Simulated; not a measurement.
# Br_O (+1) in a 54-atom cell of MgO (Fm-3m), part 2 of 2

Aim: the structure, spin and electronic states of Br_O in MgO (Fm-3m) with charge +1. The model is a cell of 54 host atoms with 1 O taken out and 1 Br put in.

Plane-wave PAW DFT, r2SCAN; relaxation and single points of a defect supercell at fixed charge in a uniform background.

So far: Set-up; Geometry, r2SCAN.

### Step 3. Single point

Level of this step: plane-wave PAW DFT, r2SCAN; single point of a charged defect supercell on the structure relaxed with r2SCAN; PAW set soft_1.

Defect states can disperse in a cell of this size, so the energy is taken again at a 2×2×2 shifted mesh, on the relaxed structure. This run also reports how far each state near the gap is spread.

The sampling is now a 2×2×2 shifted mesh.

qp1.point/input.yaml reads:

```yaml
crystal:
  checkpoint: "../qp1.relax.run"
  host: checkpoint
total_charge: 1
basis:
  ecutwfc: 500
  xc_grid: 2
hamiltonian:
  xc: r2scan
  pseudopotentials: { kind: paw, paw: { folder: soft_1 } }
kpoints:
  mp_grid: { grid: [2, 2, 2], shift: [0.5, 0.5, 0.5] }
scf:
  occupations: { method: fermi_dirac, width: 0.01 }
  max_iter: 80
output:
  forces: true
  eigenvalues: true
  charged_corrections:
    epsilon: 3.24
    static_epsilon: 10.37
    defect_position: [0.5, 0.5, 0.5]
  eigenstates: { localisation: true }
  populations: true
  band_densities: [{ bands: [v1, v1] }, { bands: [c1, c1] }]
  write_density: true
  write_potential: true
  volumetric_format: npy
  elf: true
checkpoint:
  read: "../qp1.relax.run"
  write: "../qp1.point.run"
  compress: false
  write_wavefunctions: false
  write_every: 100000
```

Command:

```console
dft run input.yaml --threads 4 --pin off --max-ram 7536MiB --backend cpu --events-out ev --progress --plain --runs-dir out
```

Numbers of over 12 decimals in the logs are rounded to 6 here.

Output:

```text
[...]
crystal.checkpoint: the structure is that of <dir>, a `relax` run, at its step 5: its result, under r2scan at a charge of 1 e; 54 atoms read, 0 with a starting moment; crystal.structure_sha256 for this input is
[...]
Crystal: 54 atoms, lattice volume = 502.776 Å³
Basis set: ecut = 500 eV, 12675 PW (Γ), exchange–correlation on 144×144×144 points (8 copies of the dense FFT grid, shifted against one another)
Bands: 270, of which v1, the nominal top of the filled ones, is band 216 counted from 1 (215 counted from 0)
Symmetry: 1 space group operations
[...]
k-points: 4 of 8 (time reversal used)
[...]
SCF iter   6: F=-69685.049444 eV  HF=-69685.049444 eV  |F-HF|=1.78e-8  |Δ(HF+E_count)|=   1.85e-7  Δρ=4.73e-6  dr2=5.57e-8  dr2_τ=8.96e-9  ethr=2.31e-11  ⟨swp⟩=8.2  Hψ=7095  notcnv=0
SCF 1 converged in 6 iterations: F = -69685.049444 eV  dr2 = 5.57e-8
[...]
SCF converged after 6 iterations
Free energy (F): -69685.049444 eV
[...]
Internal energy: -69685.049444 eV  (E = F + TS)
E sigma→0 (E₀):  -69685.049444 eV
Fermi energy:    11.174837 eV
[...]
--- Forces (eV/Å), atoms counted from 1 ---
  atom   1  Mg     0.00079617    -0.00019634     0.00063679
  atom   2  O     -0.00228591    -0.00279180    -0.00212756
  [... 19 atoms left out ...]
  atom  22  O     -0.00444984     0.00327307    -0.00598968
  [... 3 atoms left out ...]
  atom  26  O     -0.00454934    -0.00675018     0.00390712
  [... 1 atom left out ...]
  atom  28  Br     0.00062918    -0.00006488     0.00032524
  atom  29  Mg    -0.00028312     0.00062318     0.00691332
  [... 3 atoms left out ...]
  atom  33  Mg     0.00101990     0.00733360     0.00037874
  [... 1 atom left out ...]
  atom  35  Mg    -0.00270131     0.00044368     0.00066368
  [... 4 atoms left out ...]
  atom  40  O     -0.00076012     0.00271965     0.00034103
  [... 4 atoms left out ...]
  atom  45  Mg     0.00389336    -0.00115833    -0.00003119
  [... 1 atom left out ...]
  atom  47  Mg     0.00066091    -0.00773714     0.00007969
  [... 3 atoms left out ...]
  atom  51  Mg     0.00226145    -0.00066846    -0.00639057
  [... 3 atoms left out ...]
  max |Σ_I F_I| component: 3.98e-2 eV/Å
--- Charged-cell corrections in eV (Makov–Payne, q = +1.000 e, ε = 3.240 of the electrons, 10.370 with the ions) ---
[...]
E_corr1          = +0.807157  (monopole, q²α_M/2εL)
  F Makov-Payne    = n/a  (the rows are of the electrons' constant alone; dft place-levels tells what screens the charge)
[...]
--- Band table (eV) ---
[...]
[... further k-points left out ...]
--- Löwdin populations: 54 sites ---
  site symbol       q [e]
     0     Mg      8.4169
     1      O      7.4198
  [... 19 atoms left out ...]
    21      O      7.4210
  [... 3 atoms left out ...]
    25      O      7.4210
  [... 1 atom left out ...]
    27     Br      7.5934
    28     Mg      8.4384
  [... 3 atoms left out ...]
    32     Mg      8.4384
  [... 1 atom left out ...]
    34     Mg      8.4384
  [... 4 atoms left out ...]
    39      O      7.4211
  [... 4 atoms left out ...]
    44     Mg      8.4384
  [... 1 atom left out ...]
    46     Mg      8.4384
  [... 3 atoms left out ...]
    50     Mg      8.4384
  [... 3 atoms left out ...]
  spilling = 0.008535 (of n_electrons = 432.000000)
--- Band densities, each state counted as filled ---
  window                                       electrons  max residual (eV)  cut levels
  bands: [v1, v1]                               2.000000            6.7e-10           1
  bands: [c1, c1]                               2.000000             9.2e-5           0
```

Run time: 65 s. Hardware: 4 threads of Arm Neoverse V1, shared host; peak memory 3.4 GiB.

Reading the cycles: dr2 is the Hartree energy of the density residual (eV), the measure of convergence; HF is the Harris–Foulkes estimate of the energy, which meets the free energy F at convergence.

Under r2SCAN at a 2×2×2 shifted mesh the largest force component on this structure is 0.01 eV/Å.

States next to the filling edge at the first k-point, on the run's own zero (eigenstates.tsv). The participation number counts the atoms that a state is spread over, of 54; bands count from 0.

| spin | band | energy (eV) | occupation | participation | largest share on | share |
| --- | --- | --- | --- | --- | --- | --- |
| both | 210 | 7.549 | 2.00 | 19.8 | O24 | 0.07 |
| both | 211 | 7.659 | 2.00 | 21.7 | O22 | 0.07 |
| both | 212 | 7.722 | 2.00 | 26.9 | O8 | 0.06 |
| both | 213 | 7.722 | 2.00 | 26.9 | O20 | 0.06 |
| both | 214 | 8.048 | 2.00 | 24.3 | O12 | 0.08 |
| both | 215 | 8.048 | 2.00 | 24.2 | O24 | 0.08 |
| both | 216 | 14.295 | 0.00 | 53.5 | O2 | 0.02 |
| both | 217 | 16.099 | 0.00 | 51.7 | Br28 | 0.03 |
| both | 218 | 16.575 | 0.00 | 33.6 | Br28 | 0.10 |
| both | 219 | 16.575 | 0.00 | 33.6 | Br28 | 0.10 |
| both | 220 | 16.578 | 0.00 | 43.9 | Br28 | 0.06 |

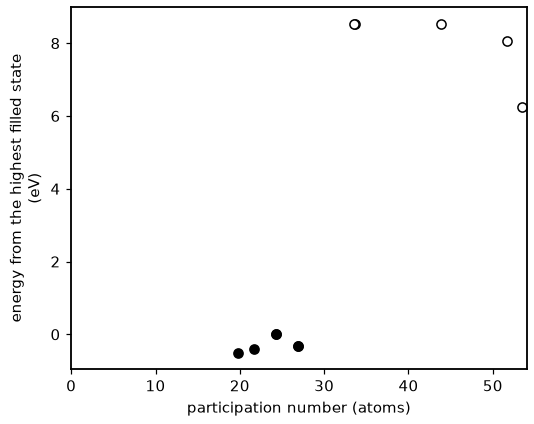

States next to the filling edge at the first k-point: energy against spread. Filled marks are occupied, open marks empty.

Under r2SCAN at the first k-point of a 2×2×2 shifted mesh, the highest filled state is spread over 24 of 54 atoms, and the lowest empty one, 6.25 eV above it, is spread over 53 of 54 atoms.

Löwdin populations of the atoms near the centre, and their excess over far atoms of the same element, which can also hold differences between inequivalent host sites (the log counts sites from 0):

| atom | distance from the centre (Å) | electrons | excess |
| --- | --- | --- | --- |
| Br28 | 0.01 | 7.593 | - |
| Mg45 | 2.34 | 8.438 | 0.006 |
| Mg29 | 2.34 | 8.438 | 0.006 |
| Mg47 | 2.35 | 8.438 | 0.006 |
| Mg33 | 2.35 | 8.438 | 0.006 |
| Mg51 | 2.35 | 8.438 | 0.006 |
| Mg35 | 2.35 | 8.438 | 0.006 |
| O22 | 2.98 | 7.421 | -0.003 |

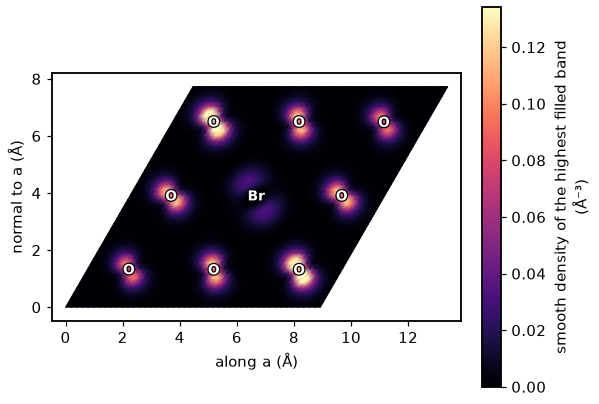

Smooth density of the highest filled band in the ac plane at fractional y = 0.500, through the centre, with atoms of O and Br within 0.45 Å of it.

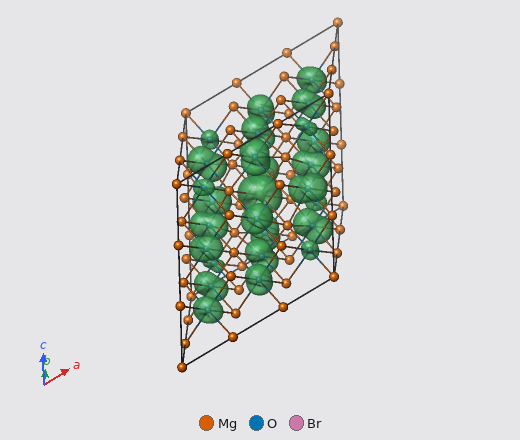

Surface of smooth density of the highest filled band = 0.011 Å⁻³, which holds about 70 % of the integral of its size. Bonds to atoms that aren't drawn are left out.

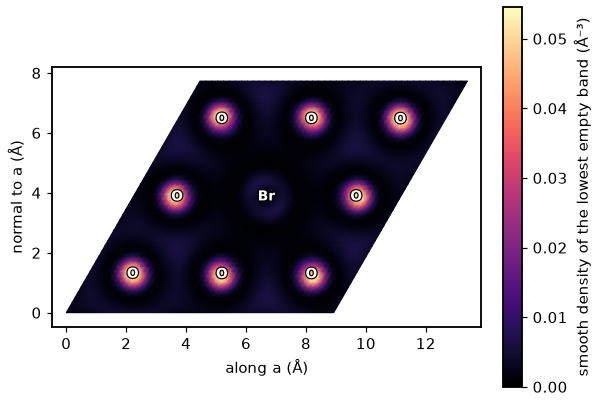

Smooth density of the lowest empty band in the ac plane at fractional y = 0.500, through the centre, with atoms of O and Br within 0.45 Å of it.

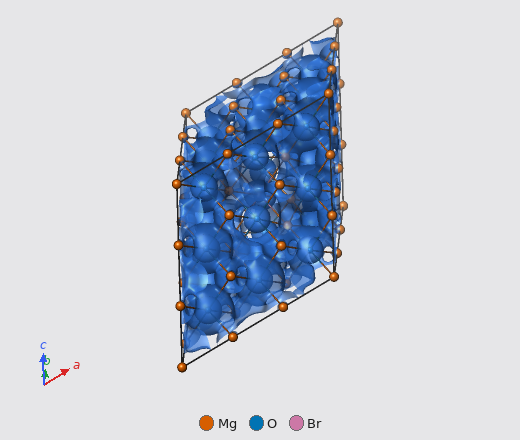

Surface of smooth density of the lowest empty band = 0.0037 Å⁻³, which holds about 70 % of the integral of its size. Bonds to atoms that aren't drawn are left out.

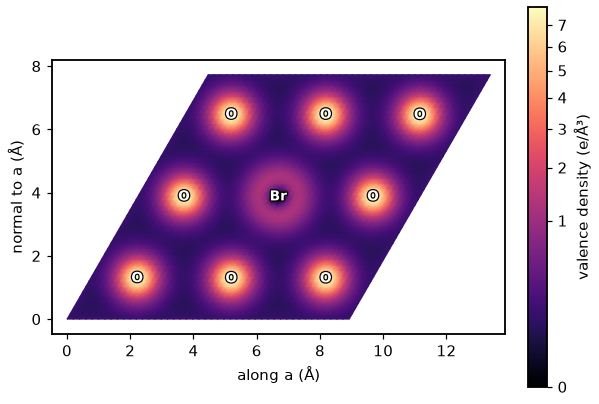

Valence density in the ac plane at fractional y = 0.500, through the centre, with atoms of O and Br within 0.45 Å of it. It is the smooth field of the valence electrons, not physical close to the nuclei. The colour scale is stretched toward low values.

### Step 4. Outcome

```
charge                                                                 : +1
total moment                                                           : none, the run has no spin polarisation
energy gained in the first finished relaxation of this state as set up : 5.27 eV, from the randomly displaced start
largest displacement from the ideal sites                              : 0.24 Å
neighbours of Br28                                                     : Mg 2.35, Mg 2.35, Mg 2.35, Mg 2.35, Mg 2.35, Mg 2.35 Å
move of Br28 off its site                                              : 0.00 Å
highest filled state at the first k-point                              : spread over 24 of 54 atoms
lowest empty state at the first k-point                                : 6.25 eV above it, spread over 53 of 54 atoms
```

**Reading.** At charge +1 the cell relaxes by 5.27 eV from its start (a figure that depends in part on that start) in its first finished relaxation; after the last one (r2SCAN) atoms stand up to 0.24 Å from the ideal sites; at the first k-point the highest filled state is spread over 24 of 54 atoms and the lowest empty one lies 6.25 eV above it. The energy fell by 5.274 eV from the randomly displaced start; against the sites as typed, Mg29 ends farthest off, by 0.24 Å, once the mean shift is taken out. Limits: the images are only 8.9 Å apart; r2SCAN makes the gap too small and tends to spread out bound carriers.

[Logs are printed without paths, hosts, clocks, repeated set-up lines and the standing remarks that a program may print on its own settings, such as how far it seeks lower states.]

[Hosts, paths, dates, database ids (printed as entryN), source tags and the programs' standing remarks are cut or masked in the printed files.]

[A defect's name tells the site on which it was built; relaxed atoms can leave that site.]

[For some hosts the program warned that the k-mesh of the response run may be too coarse for force constants and the static dielectric constant; such warnings are not shown here.]
